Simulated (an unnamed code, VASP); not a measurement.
# CrB: VASP beside the unnamed code

One calculation is typed for both programs; each brings its own data sets and cutoff. How far apart do they land? The cell is taken from a series of runs on this material, whose earlier steps may have relaxed or scaled it; both programs get it as it stands.

Method: plane waves, with VASP 6.6.1 beside it; single point at PBEsol, in the unnamed code.

## Step 1: Set-up

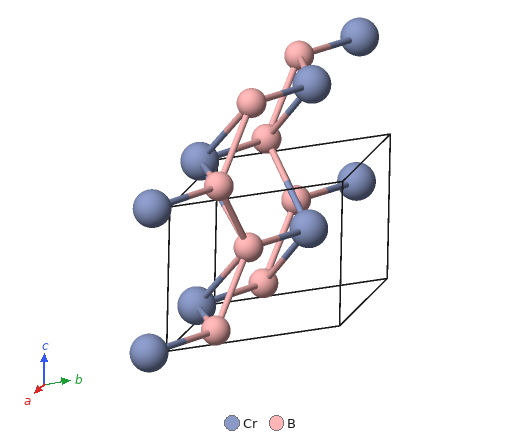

Start, viewed slightly off an axis; chromium light blue, boron pink. 2×1×2 cells are drawn.

## Step 2: unnamed code: single point, PBEsol

The unnamed code runs on its default PAW (the set named soft_2) files.

With cell and atoms fixed, the geometry can't cause a difference; cores, projectors, grids and the points listed under the comparison can.

input.yaml reads:

```yaml
crystal:
  lattice:
    - [1.4845, -3.929, 0.0]
    - [1.4845, 3.929, 0.0]
    - [0.0, 0.0, 2.932]
  atoms:
    - { symbol: Cr, position: [0.844423, 0.126605, 0.243048], spin: 3.0 }
    - { symbol: Cr, position: [0.158171, 0.852532, 0.750247], spin: 3.0 }
    - { symbol: B, position: [0.556936, 0.432755, 0.25014] }
    - { symbol: B, position: [0.441065, 0.581221, 0.762167] }
hamiltonian:
  xc: pbesol
  pseudopotentials: { kind: paw }
magnetization:
  spin_polarized: true
kpoints:
  mp_grid: { grid: [8, 8, 8] }
scf:
  occupations: { method: fermi_dirac, width: 0.05 }
  n_extra_bands: 10
output:
  forces: true
  stress: true
  eigenvalues: true
```

On the command line:

```console
dft run input.yaml --threads 2 --pin off --max-ram 4608MiB --backend cpu --events-out ev --progress --plain --runs-dir out
```

Numbers of over 12 decimals in the logs are rounded to 6 here.

What it wrote:

```text
scf.n_extra_bands = 10 over 17 filled bands (N_el = 34.0): the run solves 27 bands
Engine: dft, aarch64-unknown-linux-gnu
Pseudopotentials: kind: paw
Pseudopotential: Cr, paw, valence charge 14, recommended cutoff 420 eV (normal), Cr.paw
Pseudopotential: B, paw, valence charge 3, recommended cutoff 420 eV (normal), B.paw
Functional definition: PBEsol
  exchange = pbesol_x
  correlation = pbesol_c
Crystal: 4 atoms, lattice volume = 34.202 Å³
Basis set: ecut = 420 eV, 637 PW (Γ), exchange–correlation on 60×60×40 points (8 copies of the dense FFT grid, shifted against one another)
Bands: 27, of which v1, the nominal top of the filled ones, is band 17 counted from 1 (16 counted from 0)
Symmetry: 1 space group operations
Space group: P1 (ITA 1), of the structure as read, at distance tolerance 3.2e-5 Å
Magnetic group: BNS 1.1 (UNI 1), of the structure as read, at distance tolerance 3.2e-5 Å
k-points: 260 of 512 (time reversal used)
Non-local potential: Cr, projectors of the file, l = 0: 3, l = 1: 2, l = 2: 3, l = 3: 1
Non-local potential: B, projectors of the file, l = 0: 2, l = 1: 2, l = 2: 1
PAW form: soft (Blöchl's): semilocal exchange-correlation on the pseudo side does not see the compensation charge
PAW frozen core: Cr, regenerated for the run's functional, and the local potential with it (the file was generated under x = pbe(κ = 0.804, μ = 0.219515), c = pbe(β = 0.066725))
PAW frozen core: B, regenerated for the run's functional, and the local potential with it (the file was generated under x = pbe(κ = 0.804, μ = 0.219515), c = pbe(β = 0.066725))
PAW one-centre angular grid: Cr, 590 points (default); XC on 64 Gauss nodes
PAW one-centre angular grid: B, 110 points (default); XC on 64 Gauss nodes
Initial density: superposition of atomic densities (chi_scale 0.1, normalization cell)
Starting moments: Σ|m| = 6 μB on 2 of 4 sites
Initial wavefunctions: pseudopotential atomic-orbital guess
Functional: x = pbesol(κ = 0.804, μ = 0.123457), c = pbesol(β = 0.046)
SCF iter   1: F=—  HF=-7017.196627 eV  |F-HF|=—  |Δ(HF+E_count)|=         —  Δρ=3.13e-1 (↑3.13e-1 ↓9.02e-2)  dr2=3.27e1  dr2_m=1.01e1  M=0.512 μB ∫|m|=0.592 μB  β_m=0.30  ethr=3.10e-3  ⟨swp⟩=4.7  Hψ=50448  notcnv=0  defer=18
Mixer restart at iter 1: flushing history
preconditioner: auto → Kerker (q_TF=auto, 2.726 Å⁻¹)  [metal: Δε(μ)=0.004 eV  Ē_g=10.227 eV  σ=0.050 eV  W_gap=0.02  n_scr=12 (ndim 8)  ℏωp=26.9 eV  f_vac=0.000  D(μ)=1.83/eV (n_scr^D=12)]
spin=Collinear: Kerker preconditioning applied to the charge; magnetization (m = ρ↑ − ρ↓) channel mixes plain (no charge-response kernel on spin).
SCF iter   2: F=—  HF=-7009.127165 eV  |F-HF|=—  |Δ(HF+E_count)|=    8.07e0  Δρ=1.85e-1 (↑1.85e-1 ↓7.82e-2)  dr2=9.17e0  dr2_m=4.73e0  M=0.566 μB ∫|m|=0.644 μB  β_m=0.50  ethr=3.10e-3  ⟨swp⟩=3.0  Hψ=34129  notcnv=0  defer=1287
SCF iter   3: F=—  HF=-7005.544494 eV  |F-HF|=—  |Δ(HF+E_count)|=    3.58e0  Δρ=4.69e-2 (↑3.42e-2 ↓4.69e-2)  dr2=1.38e-1  dr2_m=4.46e-1  M=0.379 μB ∫|m|=0.438 μB  β_m=0.71  ethr=3.10e-3  ⟨swp⟩=3.2  Hψ=30483  notcnv=0  defer=1259
SCF iter   4: F=—  HF=-7005.857012 eV  |F-HF|=—  |Δ(HF+E_count)|=   3.13e-1  Δρ=1.07e-2 (↑4.59e-3 ↓1.07e-2)  dr2=3.61e-2  dr2_m=1.52e-2  M=0.080 μB ∫|m|=0.108 μB  β_m=0.86  ethr=4.05e-4  ⟨swp⟩=2.8  Hψ=30999  notcnv=0  defer=1206
SCF iter   5: F=—  HF=-7005.846683 eV  |F-HF|=—  |Δ(HF+E_count)|=   1.03e-2  Δρ=1.73e-3 (↑1.48e-3 ↓1.73e-3)  dr2=3.47e-3  dr2_m=3.58e-5  M=0.007 μB ∫|m|=0.012 μB  β_m=0.87  ethr=1.06e-4  ⟨swp⟩=2.0  Hψ=22645  notcnv=0  defer=1206
SCF iter   6: F=—  HF=-7005.847550 eV  |F-HF|=—  |Δ(HF+E_count)|=   8.67e-4  Δρ=2.32e-3 (↑2.32e-3 ↓2.14e-3)  dr2=5.66e-3  dr2_m=1.62e-5  M=0.003 μB ∫|m|=0.006 μB  β_m=0.89  ethr=1.02e-5  ⟨swp⟩=2.0  Hψ=26871  notcnv=0  defer=1206
SCF iter   7: F=—  HF=-7005.848019 eV  |F-HF|=—  |Δ(HF+E_count)|=   4.69e-4  Δρ=1.61e-3 (↑1.61e-3 ↓1.02e-3)  dr2=2.05e-3  dr2_m=3.22e-5  M=0.004 μB ∫|m|=0.006 μB  β_m=0.75  ethr=1.02e-5  ⟨swp⟩=2.4  Hψ=22222  notcnv=0  defer=1206
SCF iter   8: F=—  HF=-7005.847853 eV  |F-HF|=—  |Δ(HF+E_count)|=   1.66e-4  Δρ=5.74e-4 (↑5.74e-4 ↓2.05e-4)  dr2=5.28e-5  dr2_m=4.42e-5  M=0.004 μB ∫|m|=0.006 μB  β_m=0.88  ethr=6.04e-6  ⟨swp⟩=2.5  Hψ=19519  notcnv=0  defer=1207
SCF iter   9: F=—  HF=-7005.847853 eV  |F-HF|=—  |Δ(HF+E_count)|=   3.76e-7  Δρ=6.60e-5 (↑6.60e-5 ↓5.37e-5)  dr2=4.21e-6  dr2_m=1.89e-7  M=-0.000 μB ∫|m|=0.001 μB  β_m=0.94  ethr=1.55e-7  ⟨swp⟩=1.9  Hψ=18864  notcnv=0  defer=1208
SCF iter  10: F=—  HF=-7005.847853 eV  |F-HF|=—  |Δ(HF+E_count)|=   4.10e-7  Δρ=2.20e-5 (↑9.75e-6 ↓2.20e-5)  dr2=4.04e-7  dr2_m=1.25e-8  M=-0.000 μB ∫|m|=0.000 μB  β_m=0.97  ethr=1.24e-8  ⟨swp⟩=2.7  Hψ=21037  notcnv=0  defer=1208
SCF iter  11: F=—  HF=-7005.847853 eV  |F-HF|=—  |Δ(HF+E_count)|=   3.04e-8  Δρ=1.14e-5 (↑3.88e-6 ↓1.14e-5)  dr2=9.90e-8  dr2_m=5.30e-9  M=0.000 μB ∫|m|=0.000 μB  β_m=0.98  ethr=1.19e-9  ⟨swp⟩=1.1  Hψ=14310  notcnv=0  defer=1208
SCF iter  12: F=—  HF=-7005.847853 eV  |F-HF|=—  |Δ(HF+E_count)|=   1.66e-8  Δρ=5.09e-6 (↑5.09e-6 ↓4.89e-6)  dr2=3.83e-8  dr2_m=9.92e-12  M=-0.000 μB ∫|m|=0.000 μB  β_m=0.99  ethr=2.91e-10  ⟨swp⟩=2.6  Hψ=21596  notcnv=0  defer=1208
SCF iter  13: F=—  HF=-7005.847853 eV  |F-HF|=—  |Δ(HF+E_count)|=   3.78e-9  Δρ=2.93e-6 (↑2.93e-6 ↓2.19e-6)  dr2=1.06e-8  dr2_m=4.54e-11  M=-0.000 μB ∫|m|=0.000 μB  β_m=1.00  ethr=1.13e-10  ⟨swp⟩=1.0  Hψ=14050  notcnv=0  defer=1208
SCF iter  14: F=—  HF=-7005.847853 eV  |F-HF|=—  |Δ(HF+E_count)|=  2.03e-10  Δρ=5.41e-7 (↑5.41e-7 ↓3.60e-7)  dr2=1.81e-10  dr2_m=2.71e-11  M=-0.000 μB ∫|m|=0.000 μB  β_m=1.00  ethr=3.11e-11  ⟨swp⟩=2.0  Hψ=17118  notcnv=0  defer=1208
SCF iter  15: F=-7005.847853 eV  HF=-7005.847853 eV  |F-HF|=2.91e-11  |Δ(HF+E_count)|=  2.73e-12  Δρ=1.58e-7 (↑1.26e-7 ↓1.58e-7)  dr2=3.57e-11  dr2_m=1.01e-13  M=-0.000 μB ∫|m|=0.000 μB  ethr=1.00e-12  ⟨swp⟩=6.2  Hψ=49092  notcnv=0
SCF 1 converged in 15 iterations: F = -7005.847853 eV  dr2 = 3.57e-11
  greatest PAW one-centre occupation: 1.000 electrons in one spin orbital (limit 2), on the Cr atom at site 0 (counted from 0), in its partial waves of l = 0
WARN: the starting moments were not kept: the SCF closed with an absolute magnetisation of 9.4e-7 μB, where they sum to 6 μB in size (2 sites). That is at most 0.1 of that sum. Measured as dr2_m measures the in/out step, that magnetisation stands 4.4e-13 eV from none, at or under the dr2_threshold of 1.0e-7 eV: it is no larger than a step whose dr2_m would equal this threshold. The system may hold no moment; this SCF [...]
SCF converged after 15 iterations
Magnetization: -0.0000 μB (17.0000 up, 17.0000 down)
Absolute magnetization: 0.0000 μB (∫|ρ↑−ρ↓|, with the PAW one-centre terms)
Spin contamination: 0.0000 ħ² per cell (⟨S²⟩ above its minimum at these occupations)
Per-site moments (μB) at R_I (Å): [(-4.858814817949976e-7, 0.853679), (2.7012768596277123e-7, 0.898351), (2.9285113273753106e-9, 0.729554), (2.2760144340668932e-8, 0.729554)]
Free energy (F): -7005.847853 eV
Harris-Foulkes:  -7005.847853 eV  (|F-HF|=2.91e-11)
Internal energy: -7005.824396 eV  (E = F + TS)
E sigma→0 (E₀):  -7005.836124 eV
Entropy (-TS):   -0.023457 eV (-5.864 meV/atom)
Fermi energy:    17.634350 eV
--- Per-component energies (eV) ---
  E_band       = -284.082276
  E_kinetic    = 787.369604
  E_local      = -2680.585529  (includes V_loc(G=0)·N_el)
  E_nonlocal   = 181.214684
  E_hartree    = 1172.649690
  E_xc         = -344.584792
  E_vxc        = -435.849123  (∫ρ·V_xc dr)
  E_paw        = -2484.309294  (= ΣΔE_a)
  E_vpaw       = -481.531977  (= ΣTr[D̂ρ^β])
  E_aug_tail   = 0.000740  (compensation charges beyond the density's cutoff)
  E_ewald      = -3637.928919
  E_core_change = 0.349421  (= ΣΔE_core)
  E_smearing   = -0.023457  (= −TS)
  E_closure    = -0.000000  (closes the sum)
  Σ components = -7005.847853   (vs F -7005.847853, Δ=0.00e0)
--- Forces (eV/Å), atoms counted from 1 ---
  atom   1  Cr     0.81558078     0.33924345     0.55047473
  atom   2  Cr    -0.20372699     1.26635403     0.02150221
  atom   3  B      0.04681132    -0.58142176     0.18872277
  atom   4  B     -0.65866553    -1.02417593    -0.76070000
  max |Σ_I F_I| component: 4.16e-7 eV/Å
--- Stress (GPa, compression-positive) ---
      -15.989064       1.205439       0.684994
        1.205439     -11.250347       0.042568
        0.684994       0.042568     -12.968609
  P = ⅓ Tr σ = -13.4027 GPa (-134.027 kbar)
--- Band table (eV; the first three rows and the last of 520) ---
  k-point 0 ↑: bands = [... 13 lower, 14.6522, 15.8711, 16.8451, 17.1346, 17.6062, 18.0163, 18.2482, 18.7469, ... 6 higher]
  k-point 1 ↑: bands = [... 13 lower, 15.0370, 15.6618, 16.4408, 17.2773, 17.7303, 18.0497, 18.2447, 18.8595, ... 6 higher]
  k-point 2 ↑: bands = [... 13 lower, 15.0716, 15.2402, 15.6234, 17.6321, 18.0972, 18.2015, 18.2944, 19.1441, ... 6 higher]
  k-point 259 ↓: bands = [... 13 lower, 15.2912, 15.6670, 15.7774, 16.8020, 17.1473, 17.9232, 18.0327, 18.9123, ... 6 higher]
```

Wall time 48 s (2 threads of Arm Neoverse V2, shared host); peak memory 0.71 GiB.

The run ends at a pressure of -13.40 GPa, with forces up to 1.4 eV/Å.

## Step 3: VASP: single point, PBEsol

The same cell, functional, mesh and smearing now go to VASP, with its own data sets and cutoff.

Lines of VASP's logs that name or quote its potential files are left out.

INCAR reads:

```
SYSTEM = CrB
PREC = Accurate
ENCUT = 420
EDIFF = 1E-06
NELM = 100
ISMEAR = -1
SIGMA = 0.05
LREAL = .FALSE.
ALGO = Normal
GGA = PS
NBANDS = 23
ISPIN = 2
MAGMOM = -0 0 0 0
LASPH = .TRUE.
LMAXMIX = 4
LORBIT = 11
LWAVE = .FALSE.
LCHARG = .FALSE.
KPAR = 2
ISIF = 2
```

POSCAR reads:

```
CrB
1.0
    1.4845000000     -3.9290000000      0.0000000000
    1.4845000000      3.9290000000      0.0000000000
    0.0000000000      0.0000000000      2.9320000000
Cr B
2 2
Direct
    0.8444230000      0.1266050000      0.2430480000
    0.1581710000      0.8525320000      0.7502470000
    0.5569360000      0.4327550000      0.2501400000
    0.4410650000      0.5812210000      0.7621670000
```

KPOINTS reads:

```
Automatic mesh
0
Gamma
8 8 8
0 0 0
```

Potentials, in the order of the species: Cr_pv and B (PBE family, release 64).

On the command line:

```console
mpirun -np 2 vasp_std
```

What it wrote:

```text
[banner, memory and clock lines left out]
running    2 mpi-ranks, on    1 nodes
 distrk:  each k-point on    1 cores,    2 groups
 distr:  one band on    1 cores,    1 groups

 POSCAR found type information on POSCAR CrB
 POSCAR found :  2 types and       4 ions
|                                                                             |
|               ----> ADVICE to this user running VASP <----                  |
|                                                                             |
|     You enforced a specific xc type in the INCAR file but a different       |
|     [... a line on the potential file left out ...]
|     I HOPE YOU KNOW WHAT YOU ARE DOING!                                     |
|                                                                             |

 LDA part: xc-table for (Slater+PW92), standard interpolation
 POSCAR, INCAR and KPOINTS ok, starting setup
 FFT: planning ... GRIDC
 FFT: planning ... GRID_SOFT
 FFT: planning ... GRID
 WAVECAR not read
 entering main loop
       N       E                     dE             d eps       ncg     rms          rms(c)
DAV:   1     0.262798187798E+03    0.26280E+03   -0.14897E+04 23992   0.132E+03
DAV:   2    -0.333151927711E+02   -0.29611E+03   -0.28248E+03 24165   0.409E+02
DAV:   3    -0.456012857910E+02   -0.12286E+02   -0.11992E+02 29498   0.929E+01
DAV:   4    -0.458096490135E+02   -0.20836E+00   -0.20800E+00 26496   0.113E+01
DAV:   5    -0.458155693932E+02   -0.59204E-02   -0.59191E-02 32688   0.183E+00    0.309E+01
DAV:   6    -0.392662573949E+02    0.65493E+01   -0.64943E+01 27557   0.865E+01    0.143E+01
DAV:   7    -0.377938556143E+02    0.14724E+01   -0.18829E+01 27189   0.530E+01    0.127E+01
DAV:   8    -0.367971163970E+02    0.99674E+00   -0.32006E+00 26931   0.191E+01    0.367E+00
DAV:   9    -0.366920048651E+02    0.10511E+00   -0.17669E-01 28705   0.515E+00    0.141E+00
DAV:  10    -0.366777034993E+02    0.14301E-01   -0.54881E-02 29220   0.174E+00    0.349E-01
DAV:  11    -0.366770318812E+02    0.67162E-03   -0.57945E-03 26870   0.771E-01    0.813E-02
DAV:  12    -0.366770156299E+02    0.16251E-04   -0.35674E-04 32344   0.148E-01    0.334E-02
DAV:  13    -0.366770088516E+02    0.67783E-05   -0.41315E-05 29293   0.674E-02    0.154E-02
DAV:  14    -0.366770084142E+02    0.43734E-06   -0.31866E-06 29122   0.145E-02
   1 F= -.36677008E+02 E0= -.36665201E+02  d E =-.236154E-01  mag=     0.0000
```

(Continued in part 2 of 2.)

[Lines on the potential files, build, host, timing and source positions are cut from VASP's logs without a mark.]

[Logs are printed without paths, hosts, clocks, repeated set-up lines and the standing remarks that a program may print on its own settings, such as how far it seeks lower states.]

[Hosts, paths, dates, database ids (printed as entryN), source tags and the programs' standing remarks are cut or masked in the printed files.]
